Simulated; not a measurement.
## Collinear magnetic orders of SrTiO3 (Tausonite)

Aim: find out whether SrTiO3 (Tausonite) carries moments, and which collinear order costs least.

Program: an electronic-structure code. Level of theory: PBEsol with U = 3 eV on Ti d; plane-wave spin-polarised DFT, collinear, default PAW files, self-consistent single point. Results are calculated unless marked as measured.

## 1. The structure

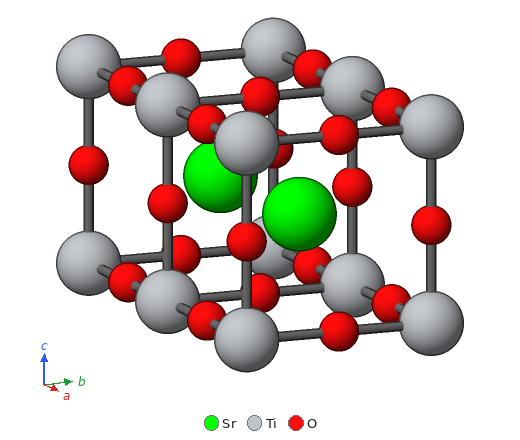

Start, viewed slightly off an axis; strontium green, titanium light grey, oxygen red. 2×1×1 cells are drawn. Some periodic images of atoms are drawn too.

## 2. Run 1 (ferro +)

The first start has every moment pointing the same way.

input.yaml

```yaml
crystal:
  lattice:
    - [3.90528, 0.0, 0.0]
    - [0.0, 3.90528, 0.0]
    - [0.0, 0.0, 3.90528]
  atoms:
    - { symbol: Sr, position: [0.5, 0.5, 0.5] }
    - { symbol: Ti, position: [0.0, 0.0, 0.0], spin: 1.0 }
    - { symbol: O, position: [0.5, 0.0, 0.0] }
    - { symbol: O, position: [0.0, 0.5, 0.0] }
    - { symbol: O, position: [0.0, 0.0, 0.5] }
magnetization:
  spin_polarized: true
kpoints:
  mp_grid: { grid: [6, 6, 6] }
hamiltonian:
  xc: pbesol
  hubbard: { sites: [{ species: Ti, l: d, u_eff: 3.0 }] }
scf:
  occupations: { method: fermi_dirac, width: 0.1 }
checkpoint:
  write: ground.run
  compress: false
  write_wavefunctions: false
  write_every: 100000
```

Launch:

```
dft run input.yaml --threads 8 --pin off --max-ram 15360MiB --backend cpu --events-out ev --progress --plain --runs-dir out
```

Numbers of over 12 decimals in the logs are rounded to 6 here.

What it wrote:

```text
Sr: projections on atomic orbitals take those of the free atom [Ar 3d10] 4s2 4p6 5s2, of charge +0.00 (hamiltonian.pseudopotentials.projection_atoms); the dataset's partial waves leave at most 2.8e-6 of an orbital's norm unspanned inside its sphere
Ti: projections on atomic orbitals take those of the free atom [Ne] 3s2 3p6 3d2 4s2, of charge +0.00 (hamiltonian.pseudopotentials.projection_atoms); the dataset's partial waves leave at most 4.1e-7 of an orbital's norm unspanned inside its sphere
O: projections on atomic orbitals take those of the free atom [He] 2s2 2p4, of charge +0.00 (hamiltonian.pseudopotentials.projection_atoms); the dataset's partial waves leave at most 1.9e-8 of an orbital's norm unspanned inside its sphere
Engine: dft, aarch64-unknown-linux-gnu
Pseudopotentials: kind: paw
Pseudopotential: Sr, paw, valence charge 10, recommended cutoff 420 eV (normal), Sr.paw
Pseudopotential: Ti, paw, valence charge 12, recommended cutoff 420 eV (normal), Ti.paw
Pseudopotential: O, paw, valence charge 6, recommended cutoff 420 eV (normal), O.paw
Functional definition: PBEsol
  exchange = pbesol_x
  correlation = pbesol_c
Crystal: 5 atoms, lattice volume = 59.560 Å³
Basis set: ecut = 420 eV, 1189 PW (Γ)
Bands: 26, of which v1, the nominal top of the filled ones, is band 20 counted from 1 (19 counted from 0)
Symmetry: 48 space group operations
Space group: Pm-3m (ITA 221), of the structure as read, at distance tolerance 3.9e-5 Å
Magnetic group: BNS 221.92 (UNI 1594), of the structure as read, at distance tolerance 3.9e-5 Å
k-points: 20 of 216
Non-local potential: Sr, projectors of the file, l = 0: 3, l = 1: 2, l = 2: 2
Non-local potential: Ti, projectors of the file, l = 0: 3, l = 1: 2, l = 2: 3, l = 3: 1
Non-local potential: O, projectors of the file, l = 0: 2, l = 1: 2, l = 2: 1
PAW form: soft (Blöchl's): semilocal exchange-correlation on the pseudo side does not see the compensation charge
PAW frozen core: Sr, regenerated for the run's functional, and the local potential with it (the file was generated under x = pbe(κ = 0.804, μ = 0.219515), c = pbe(β = 0.066725))
PAW frozen core: Ti, regenerated for the run's functional, and the local potential with it (the file was generated under x = pbe(κ = 0.804, μ = 0.219515), c = pbe(β = 0.066725))
PAW frozen core: O, regenerated for the run's functional, and the local potential with it (the file was generated under x = pbe(κ = 0.804, μ = 0.219515), c = pbe(β = 0.066725))
PAW one-centre angular grid: Sr, 110 points (default); XC on 64 Gauss nodes
PAW one-centre angular grid: Ti, 590 points (default); XC on 64 Gauss nodes
PAW one-centre angular grid: O, 110 points (default); XC on 64 Gauss nodes
Initial density: superposition of atomic densities (chi_scale 0.1, normalization cell, long waves kept (reshape's long-wave potential 0.00 eV rms))
Starting moments: Σ|m| = 1 μB on 1 of 5 sites
Initial wavefunctions: pseudopotential atomic-orbital guess
Functional: x = pbesol(κ = 0.804, μ = 0.123457), c = pbesol(β = 0.046)
SCF iter   1: F=—  HF=-7654.711289 eV  |F-HF|=—  |Δ(HF+E_count)|=         —  Δρ=5.21e-2 (↑5.21e-2 ↓3.01e-2)  dr2=2.07e0  dr2_m=5.41e-1  M=0.000 μB ∫|m|=0.331 μB  β_m=0.30  ethr=3.10e-3  ⟨swp⟩=6.9  Hψ=5453  notcnv=0
preconditioner: auto → Resta (q_TF=auto, 2.553 Å⁻¹)  ε∞=4.8  [insulator: Δε(μ)=2.259 eV  Ē_g=13.502 eV  σ=0.100 eV  W_gap=1.00  n_scr=18 (ndim 8)  ℏωp=26.4 eV  f_vac=0.000  D(μ)=0.00/eV (n_scr^D=0)  ε∞_Penn≈4.8]
spin=Collinear: Resta preconditioning applied to the charge; magnetization (m = ρ↑ − ρ↓) channel mixes plain (no charge-response kernel on spin).
SCF iter   2: F=—  HF=-7654.568305 eV  |F-HF|=—  |Δ(HF+E_count)|=   1.43e-1  Δρ=3.43e-2 (↑3.43e-2 ↓2.45e-2)  dr2=8.63e-1  dr2_m=2.76e-1  M=0.000 μB ∫|m|=0.301 μB  β_m=0.30  ethr=3.10e-3  ⟨swp⟩=2.2  Hψ=1564  notcnv=0  defer=47
SCF iter   3: F=—  HF=-7654.484498 eV  |F-HF|=—  |Δ(HF+E_count)|=   8.38e-2  Δρ=2.00e-2 (↑1.53e-2 ↓2.00e-2)  dr2=1.12e-1  dr2_m=1.40e-1  M=0.000 μB ∫|m|=0.279 μB  β_m=0.30  ethr=2.16e-3  ⟨swp⟩=3.1  Hψ=2384  notcnv=0  defer=46
SCF iter   4: F=—  HF=-7654.521406 eV  |F-HF|=—  |Δ(HF+E_count)|=   3.69e-2  Δρ=1.32e-2 (↑1.23e-2 ↓1.32e-2)  dr2=2.43e-2  dr2_m=8.14e-2  M=0.000 μB ∫|m|=0.222 μB  β_m=0.30  ethr=2.79e-4  ⟨swp⟩=2.8  Hψ=1973  notcnv=0  defer=41
SCF iter   5: F=—  HF=-7654.550954 eV  |F-HF|=—  |Δ(HF+E_count)|=   2.95e-2  Δρ=1.11e-2 (↑7.67e-3 ↓1.11e-2)  dr2=1.50e-2  dr2_m=4.57e-2  M=0.000 μB ∫|m|=0.187 μB  β_m=0.30  ethr=6.07e-5  ⟨swp⟩=2.2  Hψ=1743  notcnv=0  defer=38
SCF iter   6: F=—  HF=-7654.564571 eV  |F-HF|=—  |Δ(HF+E_count)|=   1.36e-2  Δρ=7.53e-3 (↑7.53e-3 ↓6.75e-3)  dr2=8.82e-4  dr2_m=2.75e-2  M=0.000 μB ∫|m|=0.150 μB  β_m=0.30  ethr=3.76e-5  ⟨swp⟩=2.5  Hψ=2010  notcnv=0  defer=33
SCF iter   7: F=—  HF=-7654.573332 eV  |F-HF|=—  |Δ(HF+E_count)|=   8.76e-3  Δρ=5.79e-3 (↑5.10e-3 ↓5.79e-3)  dr2=4.18e-4  dr2_m=1.62e-2  M=0.000 μB ∫|m|=0.124 μB  β_m=0.30  ethr=2.21e-6  ⟨swp⟩=2.0  Hψ=2022  notcnv=0  defer=33
Mixer restart at iter 7: flushing history
spin-set hold released at iteration 7 (site moments contracting): the magnetisation degrees of freedom join the quasi-Newton model from the next iteration; the mixer history was flushed
SCF iter   8: F=—  HF=-7654.578344 eV  |F-HF|=—  |Δ(HF+E_count)|=   5.01e-3  Δρ=4.35e-3 (↑4.12e-3 ↓4.35e-3)  dr2=8.17e-5  dr2_m=9.79e-3  M=0.000 μB ∫|m|=0.102 μB  β_m=0.65  ethr=1.05e-6  ⟨swp⟩=2.0  Hψ=1489  notcnv=0  defer=31
SCF iter   9: F=—  HF=-7654.586409 eV  |F-HF|=—  |Δ(HF+E_count)|=   8.07e-3  Δρ=1.26e-3 (↑2.60e-4 ↓1.26e-3)  dr2=8.05e-4  dr2_m=2.55e-4  M=0.000 μB ∫|m|=0.021 μB  β_m=0.63  ethr=2.04e-7  ⟨swp⟩=3.0  Hψ=2093  notcnv=0  defer=31
SCF iter  10: F=—  HF=-7654.586385 eV  |F-HF|=—  |Δ(HF+E_count)|=   2.42e-5  Δρ=6.10e-4 (↑6.10e-4 ↓3.04e-4)  dr2=8.30e-5  dr2_m=1.07e-4  M=0.000 μB ∫|m|=0.013 μB  β_m=0.78  ethr=2.04e-7  ⟨swp⟩=2.4  Hψ=1886  notcnv=0  defer=31
SCF iter  11: F=—  HF=-7654.586440 eV  |F-HF|=—  |Δ(HF+E_count)|=   5.54e-5  Δρ=1.59e-4 (↑1.47e-4 ↓1.59e-4)  dr2=4.92e-6  dr2_m=1.15e-5  M=0.000 μB ∫|m|=0.004 μB  β_m=0.87  ethr=2.04e-7  ⟨swp⟩=1.6  Hψ=1313  notcnv=0  defer=31
SCF iter  12: F=—  HF=-7654.586447 eV  |F-HF|=—  |Δ(HF+E_count)|=   6.79e-6  Δρ=4.32e-5 (↑4.32e-5 ↓1.79e-5)  dr2=6.73e-7  dr2_m=3.32e-7  M=0.000 μB ∫|m|=0.001 μB  β_m=0.77  ethr=1.23e-8  ⟨swp⟩=2.0  Hψ=1788  notcnv=0  defer=31
iter 13 did not close the SCF: its close was put off for a magnetic moment that had not settled (scf_convergence_deferred on its scf_iter line)
SCF iter  13: F=-7654.586447 eV  HF=-7654.586447 eV  |F-HF|=1.70e-9  |Δ(HF+E_count)|=   4.12e-8  Δρ=4.05e-6 (↑4.05e-6 ↓3.03e-6)  dr2=7.15e-9  dr2_m=5.17e-9  M=-0.000 μB ∫|m|=0.000 μB  β_m=0.88  ethr=2.50e-10  ⟨swp⟩=1.7  Hψ=3068  notcnv=0
SCF iter  14: F=-7654.586447 eV  HF=-7654.586447 eV  |F-HF|=3.37e-11  |Δ(HF+E_count)|=   3.83e-9  Δρ=2.92e-7 (↑2.92e-7 ↓1.99e-7)  dr2=1.07e-11  dr2_m=2.94e-11  M=-0.000 μB ∫|m|=0.000 μB  ethr=1.79e-11  ⟨swp⟩=1.0  Hψ=3006  notcnv=0
SCF 1 converged in 14 iterations: F = -7654.586447 eV  dr2 = 1.07e-11
  greatest PAW one-centre occupation: 0.999 electrons in one spin orbital (limit 2), on the Ti atom at site 1 (counted from 0), in its partial waves of l = 0
WARN: the starting moments were not kept: the SCF closed with an absolute magnetisation of 3.4e-6 μB, where they sum to 1 μB in size (1 site). That is at most 0.1 of that sum. Measured as dr2_m measures the in/out step, that magnetisation stands 1.9e-12 eV from none, at or under the dr2_threshold of 1.0e-7 eV: it is no larger than a step whose dr2_m would equal this threshold. The system may hold no moment; this SCF  [...]
SCF converged after 14 iterations
Magnetization: -0.0000 μB (20.0000 up, 20.0000 down)
Absolute magnetization: 0.0000 μB (∫|ρ↑−ρ↓|, with the PAW one-centre terms)
Spin contamination: 0.0000 ħ² per cell (⟨S²⟩ above its minimum at these occupations)
Per-site moments (μB) at R_I (Å): [(3.022026879222769e-7, 1.139098), (-4.59249431396424e-7, 0.805464), (-1.788668717797166e-7, 0.805464), (-1.788668717748765e-7, 0.805464), (-1.7886687184811314e-7, 0.805464)]
Free energy (F): -7654.586447 eV
Harris-Foulkes:  -7654.586447 eV  (|F-HF|=3.37e-11)
Internal energy: -7654.586441 eV  (E = F + TS)
E sigma→0 (E₀):  -7654.586444 eV
Entropy (-TS):   -0.000006 eV (-0.001 meV/atom)
Fermi energy:    11.094164 eV
--- Per-component energies (eV) ---
  E_band       = -209.874743
  E_kinetic    = 1044.963816
  E_local      = -2376.351299  (includes V_loc(G=0)·N_el)
  E_nonlocal   = 350.353763
  E_hartree    = 825.997815
  E_xc         = -490.929811
  E_vxc        = -568.879162  (∫ρ·V_xc dr)
  E_hubbard    = 2.592890  (on-site DFT+U / exact-exchange correction)
  E_vhub       = 1.769424  (the Hubbard potential's part of the band-sum identity)
  E_paw        = -4120.505834  (= ΣΔE_a)
  E_vpaw       = -313.734394  (= ΣTr[D̂ρ^β])
  E_aug_tail   = 0.007563  (compensation charges beyond the density's cutoff)
  E_ewald      = -2891.094941
  E_core_change = 0.379595  (= ΣΔE_core)
  E_smearing   = -0.000006  (= −TS)
  E_closure    = 0.000000  (closes the sum)
  Σ components = -7654.586447   (vs F -7654.586447, Δ=0.00e0)
Occupation matrices written to <dir>
```

The job ended after 1.6 s (8 threads of Arm Neoverse V2, shared host; peak memory 0.4 GiB).

The column dr2 measures how far the density is from self-consistency, as an energy; F and HF (Harris–Foulkes) agree once it is small.

The site moment vanishes on all atoms.

The run ends non-magnetic by the rule used here (no moment over 0.15 μB; the largest is 0.000).

## 3. Start 2: antiferro q=(1/2,1/2,1/2) +−

Wavevectors q are in fractions of the reciprocal vectors of the first cell as typed.

Now an order with opposed moments, at the same cutoff and smearing.

This order needs a doubled cell of 10 atoms.

input.yaml, the sections that differ from step 2:

```yaml
crystal:
  lattice:
    - [7.81056, 0.0, 0.0]
    - [3.90528, 3.90528, 0.0]
    - [3.90528, 0.0, 3.90528]
  atoms:
    - { symbol: Sr, position: [0.75, 0.5, 0.5] }
    - { symbol: Sr, position: [0.25, 0.5, 0.5] }
    - { symbol: Ti, position: [0.0, 0.0, 0.0], spin: 1.0 }
    - { symbol: Ti, position: [0.5, 0.0, 0.0], spin: -1.0 }
    - { symbol: O, position: [0.25, 0.0, 0.0] }
    - { symbol: O, position: [0.75, 0.0, 0.0] }
    - { symbol: O, position: [0.75, 0.5, 0.0] }
    - { symbol: O, position: [0.25, 0.5, 0.0] }
    - { symbol: O, position: [0.75, 0.0, 0.5] }
    - { symbol: O, position: [0.25, 0.0, 0.5] }
kpoints:
  mp_grid: { grid: [3, 6, 6] }
# magnetization, hamiltonian, scf, checkpoint: as in step 2
```

What it wrote:

```text
[...]
Crystal: 10 atoms, lattice volume = 119.121 Å³
Basis set: ecut = 420 eV, 2277 PW (Γ)
Bands: 51, of which v1, the nominal top of the filled ones, is band 40 counted from 1 (39 counted from 0)
[... 1 set-up line left out ...]
[...]
k-points: 10 of 108
[...]
Starting moments: Σ|m| = 2 μB on 2 of 10 sites
Starting magnetic order: antiferromagnet; a translation exchanges its spin sublattices: spin-degenerate at every k-point
[...]
SCF iter   1: F=—  HF=-15309.449184 eV  |F-HF|=—  |Δ(HF+E_count)|=         —  Δρ=4.17e-2 (↑4.17e-2 ↓4.17e-2)  dr2=4.14e0  dr2_m=1.00e0  M=0.000 μB ∫|m|=0.501 μB  β_m=0.30  ethr=3.10e-3  ⟨swp⟩=9.3  Hψ=2419  notcnv=0
[...]
SCF iter  14: F=-15309.173522 eV  HF=-15309.173522 eV  |F-HF|=1.06e-10  |Δ(HF+E_count)|=   1.47e-9  Δρ=1.67e-7 (↑1.67e-7 ↓1.67e-7)  dr2=1.46e-10  dr2_m=3.37e-12  M=0.000 μB ∫|m|=0.000 μB  ethr=1.10e-11  ⟨swp⟩=1.0  Hψ=1309  notcnv=0
SCF 1 converged in 14 iterations: F = -15309.173522 eV  dr2 = 1.46e-10
[...]
SCF converged after 14 iterations
Magnetization: 0.0000 μB (40.0000 up, 40.0000 down)
Absolute magnetization: 0.0000 μB (∫|ρ↑−ρ↓|, with the PAW one-centre terms)
[...]
Per-site moments (μB) at R_I (Å): [(1.1562711280663226e-17, 1.139098), (-1.1562707527740324e-17, 1.139098), (3.95773474762064e-8, 0.805464), (-3.957734747620642e-8, 0.805464), (-4.621602864734482e-18, 0.805464), (4.621596087515001e-18, 0.805464), (1.8928089595819056e-17, 0.805464), (-1.8928090909893722e-17, 0.805464), (-8.183053534366813e-18, 0.805464), (8.18305323202142e-18, 0.805464)]
Free energy (F): -15309.173522 eV
[...]
Internal energy: -15309.173511 eV  (E = F + TS)
E sigma→0 (E₀):  -15309.173517 eV
Entropy (-TS):   -0.000011 eV (-0.001 meV/atom)
Fermi energy:    11.094079 eV
[...]
--- Band table (eV; the first three rows and the last of 20) ---
  k-point 0 ↑: bands = [... 36 lower, 9.5830, 9.9803, 9.9803, 9.9803, 12.1572, 12.1572, 12.1572, 14.1626, ... 7 higher]
  k-point 1 ↑: bands = [... 36 lower, 9.4380, 9.6464, 9.6464, 9.9569, 12.1961, 12.6778, 12.6778, 14.1815, ... 7 higher]
  k-point 2 ↑: bands = [... 36 lower, 8.8915, 9.2599, 9.2599, 9.9118, 12.2770, 13.5539, 13.5539, 14.0725, ... 7 higher]
  k-point 9 ↓: bands = [... 36 lower, 8.9175, 8.9276, 9.0579, 9.5255, 13.0507, 13.6300, 13.6340, 13.6650, ... 7 higher]
Occupation matrices written to <dir>
```

The job ended after 2.7 s (8 threads; peak memory 0.71 GiB; 17 s of CPU time).

The site moment vanishes on all atoms.

The run ends non-magnetic by the rule used here (no moment over 0.15 μB; the largest is 0.000), 0.0629 meV an atom below the first run in free energy.

## 4. Outcome

```yaml
lowest_state_found: non-magnetic
starts_that_kept_a_moment: 0 of 2
```

What this shows: None of the 2 starts keeps a moment, so these runs find no magnetism at this level; orders in larger cells may still exist. The runs' energies spread over 0.063 meV an atom.

To bear in mind: Only the starts of this study were tried, which is no proof of the ground state: further patterns and wavevectors are not in the ranking. The cell is a database entry; whether it is the phase that this substance takes at low temperature was not checked, so the results belong to this structure alone.

[Logs and program files are shortened in this print: banners, set-up blocks, solver, clock and traceback lines can be left out without a mark of their own.]

[Logs are printed without paths, hosts, clocks, repeated set-up lines and the standing remarks that a program may print on its own settings, such as how far it seeks lower states.]

[Hosts, paths, dates, database ids (printed as entryN), source tags and the programs' standing remarks are cut or masked in the printed files.]

[Where a cell is said to come from a database of computed structures, the database is the Materials Project.]
